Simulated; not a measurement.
# CH3Al2O (charge −1): single-point calculation

System: CH3Al2O, charge −1.
Method: RKS PBE0-D4/def2-TZVPPD.

The geometry comes from this level: PBE0-D4/def2-TZVPD.

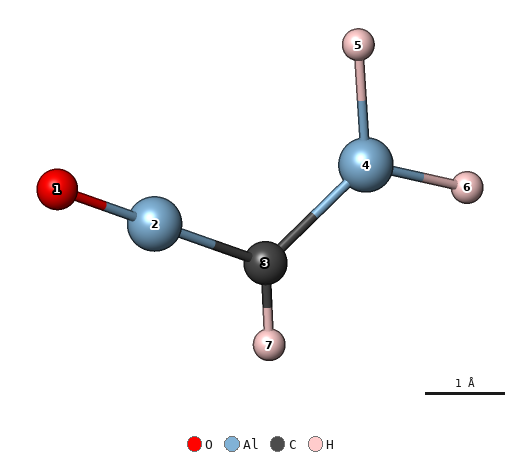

Fig. 1: The input geometry (ball-and-stick view, seen at a tilt; atoms are numbered from 1 in the order of the input). Sticks mark near contacts.

Input:
```yaml
crystal:
  periodic: [false, false, false]
  atoms:
    - {symbol: O, position_ang: [-0.941458, -3.263522, -0.190268]}
    - {symbol: Al, position_ang: [-0.682562, -1.670792, -0.348464]}
    - {symbol: C, position_ang: [-0.386247, 0.143410, -0.527044]}
    - {symbol: Al, position_ang: [0.792628, 1.000247, 0.611284]}
    - {symbol: H, position_ang: [1.572545, 0.185143, 1.767004]}
    - {symbol: H, position_ang: [1.152707, 2.578058, 0.575566]}
    - {symbol: H, position_ang: [-0.922587, 0.676143, -1.313680]}
basis:
  gaussian: {orbitals: "def2-TZVPPD.json"}
total_charge: -1
hamiltonian: {xc: pbe0, dispersion: d4}
output: {orbitals: {seedname: orbitals}}
```

Machine: 2 threads of Arm Neoverse V2, 95 GiB of memory available, shared host.

Launch command:
```bash
dft run in.yaml --threads 2 --pin off --events-out ev --progress --plain --max-ram 4352MiB
```

Output:
```
Functional definition: PBE0
  name "PBE0"
  cite "Adamo & Barone, J. Chem. Phys. 110, 6158 (1999) doi:10.1063/1.478522"
  cite "Perdew, Burke & Ernzerhof, Phys. Rev. Lett. 77, 3865 (1996) doi:10.1103/PhysRevLett.77.3865"
  parent pbe
  parameter a = 0.25
  parameter kappa = 0.804
  parameter beta = 0.06672455060314922
  exchange = (1 - a)*pbe_x(kappa = kappa, mu = beta*pi^2/3) + a*exact_x
  correlation = pbe_c(beta = beta)
1157 factors; their error is unknown
mean field evaluation 1: about -16311.0633 eV, gradient 6.0e1 eV
mean field evaluation 2: about -16274.7847 eV, gradient 1.3e2 eV
mean field evaluation 4: about -16318.8968 eV, gradient 1.4e1 eV
mean field evaluation 8: about -16319.4107 eV, gradient 2.4e-1 eV
mean field evaluation 16: about -16319.4581 eV, gradient 5.2e-5 eV
mean field -16319.45810851 eV, -599.7290237616 hartree, gradient 5.2e-5 eV, S^2 0.000000; 0 other end points of the search recorded, 0 dependent functions left out
reference -16319.45815092 eV, -599.7290253204 hartree; 22, 22 occupied and 202, 202 virtual orbitals, 1157 factors
Total energy: -16319.60528676 eV, -599.7344324626 hartree
```

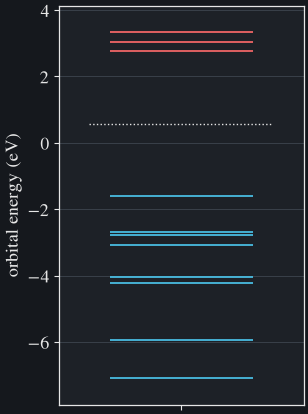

Fig. 2: Orbital energies near the frontier; the dotted line parts filled from empty levels, and levels within 0.02 eV of each other stand side by side. Highest filled −1.61 eV, lowest empty 2.75 eV, 4.36 eV apart.

Key numbers:

| quantity | value |
| --- | --- |
| outcome | converged |
| total energy | −16319.6053 eV |
| mean-field energy | −16319.4582 eV |
| dispersion energy | −0.1471 eV |
| SCF solution under orbital rotations | stable |
| HOMO | −1.61 eV |
| LUMO | 2.75 eV |
| wall time | 4.2 s (CPU time 8.2 s) |
| peak memory | 0.46 GiB |
